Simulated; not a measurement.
# CH₅BN₂: inputs that go wrong

3 inputs were typed for CH₅BN₂. Each is run as it stands; the log then has to tell whether the result can be used.

The runs use an electronic-structure code, Gaussian basis; the settings change from run to run.

### Step 1. The relaxed structure

An earlier PBE0-D4 in a triple-zeta def2 set relaxation fixed the geometry.

SMILES `NC1BN1`, 9 atoms, charge 0, spin multiplicity 1.

Atoms are counted from 1 here; the program's logs count them from 0.

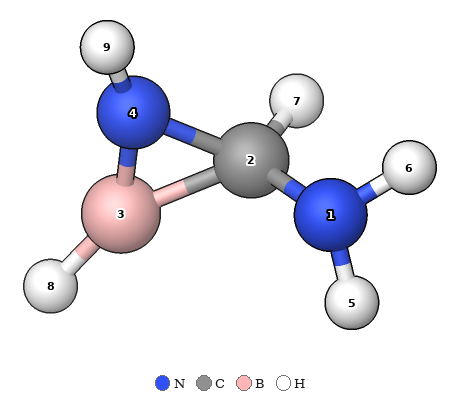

The geometry (nitrogen blue, carbon grey, boron pink, hydrogen white); atoms are numbered from 1 in the order of the file.

### Step 2. Input 1

File in.yaml:

```yaml
crystal:
  periodic: [false, false, false]
  atoms:
    - {symbol: N, position_ang: [0.142944, 1.194368, -0.640584]}
    - {symbol: C, position_ang: [-0.364161, -0.077221, -0.222272]}
    - {symbol: B, position_ang: [0.591189, -1.194096, 0.303181]}
    - {symbol: N, position_ang: [-0.130499, -0.469895, 1.171494]}
    - {symbol: H, position_ang: [0.783988, 1.117386, -1.416970]}
    - {symbol: H, position_ang: [-0.589896, 1.842609, -0.892415]}
    - {symbol: H, position_ang: [-1.366435, -0.317211, -0.582685]}
    - {symbol: H, position_ang: [-0.342801, -0.103199, 2.368312]}
    - {symbol: H, position_ang: [-0.392801, -0.103199, 2.068312]}
basis:
  gaussian: {orbitals: def2-TZVPP}
hamiltonian: {xc: {name: revPBE0}}
scf: {lower_state_search: off}
```

The run is started by

```bash
$ dft run in.yaml --threads 2 --pin off --events-out ev --progress --plain --max-ram 4352MiB
```

The log of the run:

```text
Functional definition: revPBE0
  name "revPBE0"
  cite "Zhang & Yang, Phys. Rev. Lett. 80, 890 (1998) doi:10.1103/PhysRevLett.80.890"
  cite "Adamo & Barone, J. Chem. Phys. 110, 6158 (1999) doi:10.1063/1.478522"
  cite "Perdew, Burke & Ernzerhof, Phys. Rev. Lett. 77, 3865 (1996) doi:10.1103/PhysRevLett.77.3865"
  parameter a = 0.25
  parameter kappa = 1.245
  parameter beta = 0.06672455060314922
  exchange = (1 - a)*pbe_x(kappa = kappa, mu = beta*pi^2/3) + a*exact_x
  correlation = pbe_c(beta = beta)
these checks for a lower state are left out or cut short: stability, starts, cluster_reference, orbital_swaps, neighbouring_geometries, increment
954 factors; their error is unknown
mean field evaluation 1: about -4732.1082 eV, gradient 8.7e1 eV
mean field evaluation 2: about -4663.2406 eV, gradient 1.7e2 eV
mean field evaluation 4: about -4748.9686 eV, gradient 3.1e1 eV
mean field evaluation 8: about -4751.2443 eV, gradient 2.3e-1 eV
mean field evaluation 16: about -4751.2549 eV, gradient 6.1e-4 eV
mean field -4751.25489312 eV, -174.6053968061 hartree, gradient 1.4e-6 eV, S^2 0.000000; 0 other end points of the search recorded, 0 dependent functions left out
reference -4751.25492735 eV, -174.6053980640 hartree; 15, 15 occupied and 179, 179 virtual orbitals, 954 factors
Total energy: -4751.25492735 eV, -174.6053980640 hartree
Checks for a lower state left out: stability, starts, cluster_reference, orbital_swaps, neighbouring_geometries, increment
```

It took 1.6 s on 2 threads of Arm Neoverse V2, shared host; peak memory 0.34 GiB.

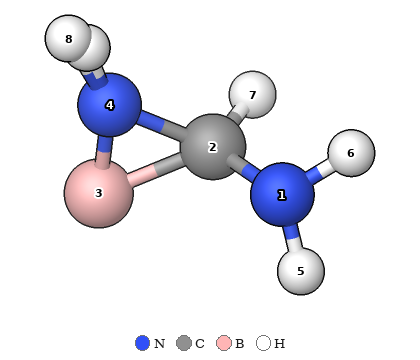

The geometry of this input.

What is wrong: It ended without an error, which proves nothing about the input. One atom was put on top of another. The shortest distance is 0.30 Å (H8–H9), against 1.00 Å in the relaxed molecule. Its energy is no property of the relaxed molecule. To mend it, restore the atom's position.

### Step 3. Input 2

File in.yaml:

```yaml
crystal:
  periodic: [false, false, false]
  atoms:
    - {symbol: N, position_ang: [0.142944, 1.194368, -0.640584]}
    - {symbol: C, position_ang: [-0.364161, -0.077221, -0.222272]}
    - {symbol: B, position_ang: [0.591189, -1.194096, 0.303181]}
    - {symbol: N, position_ang: [-0.130499, -0.469895, 1.171494]}
    - {symbol: H, position_ang: [0.783988, 1.117386, -1.416970]}
    - {symbol: H, position_ang: [-0.589896, 1.842609, -0.892415]}
    - {symbol: H, position_ang: [-1.366435, -0.317211, -0.582685]}
    - {symbol: H, position_ang: [1.414171, -2.039043, 0.194738]}
    - {symbol: H, position_ang: [-0.392801, -0.103199, 2.068312]}
basis:
  gaussian: {orbitals: cc-pVTZ, nuclear_model: gaussian}
total_charge: -2
magnetization: {spin_polarized: true, initial_magnetization: 0}
hamiltonian: {xc: {name: LC-wPBE}}
output: {forces: true}
```

Same command.

The log of the run, shortened:

```text
Functional definition: LC-wPBE
  name "LC-wPBE"
  cite "Vydrov & Scuseria, J. Chem. Phys. 125, 234109 (2006) doi:10.1063/1.2409292"
  cite "Heyd & Scuseria, J. Chem. Phys. 120, 7274 (2004) doi:10.1063/1.1668634"
  cite "Ernzerhof & Perdew, J. Chem. Phys. 109, 3313 (1998) doi:10.1063/1.476928"
  cite "Perdew, Burke & Ernzerhof, Phys. Rev. Lett. 77, 3865 (1996) doi:10.1103/PhysRevLett.77.3865"
  parent pbe
[...]
1026 factors; their error is unknown
320 factors; integrals over basis functions are off by at most 2.8e-5 eV
[...]
mean field -4763.10973388 eV, -175.0410541684 hartree, gradient 5.3e-5 eV, S^2 0.988470; 9 other end points of the search recorded, 0 dependent functions left out
[...]
reference -4763.10973389 eV, -175.0410541688 hartree; 16, 16 occupied and 174, 174 virtual orbitals, 1026 factors
Total energy: -4763.10973389 eV, -175.0410541688 hartree
Atom 0 at     0.142944     1.194368    -0.640584 Å, force     0.329268    -0.772004     1.047084 eV/Å
Atom 1 at    -0.364161    -0.077221    -0.222272 Å, force     0.768834     0.227760     0.462415 eV/Å
Atom 2 at     0.591189    -1.194096     0.303181 Å, force     1.685755    -2.674496    -2.418350 eV/Å
Atom 3 at    -0.130499    -0.469895     1.171494 Å, force    -2.401945     1.881601     2.681500 eV/Å
Atom 4 at     0.783988     1.117386    -1.416970 Å, force     0.163073     0.088198    -0.598240 eV/Å
Atom 5 at    -0.589896     1.842609    -0.892415 Å, force    -0.999443     1.188036    -0.676335 eV/Å
Atom 6 at    -1.366435    -0.317211    -0.582685 Å, force    -0.112654     0.069814    -0.027671 eV/Å
Atom 7 at     1.414171    -2.039043     0.194738 Å, force     0.473310    -0.224275    -0.014442 eV/Å
Atom 8 at    -0.392801    -0.103199     2.068312 Å, force     0.093801     0.215366    -0.455961 eV/Å
Dipole moment:    -0.121486    -0.368138     0.882439 e Å
```

Run time: 23 s. Hardware: 2 threads of Arm Neoverse V2, shared host; peak memory 0.53 GiB.

Diagnosis: The run converged, but a converged run isn't a right one. The charge is far from anything that the molecule holds. It asks for charge -2; the species has 0. Its energy belongs to another ion. Cure: type the charge that the molecule really has.

### Step 4. Input 3

File in.yaml:

```yaml
crystal:
  periodic: [false, false, false]
  atoms:
    - {symbol: N, position_ang: [0.142944, 1.194368, -0.640584]}
    - {symbol: C, position_ang: [-0.364161, -0.077221, -0.222272]}
    - {symbol: B, position_ang: [0.591189, -1.194096, 0.303181]}
    - {symbol: N, position_ang: [-0.130499, -0.469895, 1.171494]}
    - {symbol: H, position_ang: [0.783988, 1.117386, -1.416970]}
    - {symbol: H, position_ang: [-0.589896, 1.842609, -0.892415]}
    - {symbol: H, position_ang: [-1.366435, -0.317211, -0.582685]}
    - {symbol: H, position_ang: [1.414171, -2.039043, 0.194738]}
    - {symbol: H, position_ang: [-0.392801, -0.103199, 2.068312]}
basis:
  gaussian: {orbitals: cc-pVTZ}
magnetization: {spin_polarized: true, initial_magnetization: 1}
hamiltonian: {xc: {name: PBE}}
correlation: {method: rpa, electrons: all}
```

Launched as before.

The log of the run:

```text
Error: a molecule whose nuclei and cores have a total charge of 30 cannot have a net charge of 0 together with 1 unpaired electrons
```

Run time: 0.05 s. Hardware: 2 threads of Arm Neoverse V2, shared host.

Diagnosis: The program refused the input. The number of unpaired electrons doesn't fit the electron count. Cure: make charge and initial_magnetization agree: an even electron count takes an even number of unpaired electrons.

### Step 5. How the tries ended

```csv
input,level,ended,cause,time
1,revPBE0/def2-TZVPP,converged,one atom was put on top of another,1.6 s
2,LC-wPBE/cc-pVTZ,converged,the charge is far from anything that the molecule holds,23 s
3,RPA/cc-pVTZ,refused,the number of unpaired electrons doesn't fit the electron count,0.05 s
```

**Reading.** 2 converged, 1 refused. A refusal costs next to no computing time. The dangerous case is the input that converges on a wrong geometry, charge, spin, basis or grid: often only a look at the input shows it.
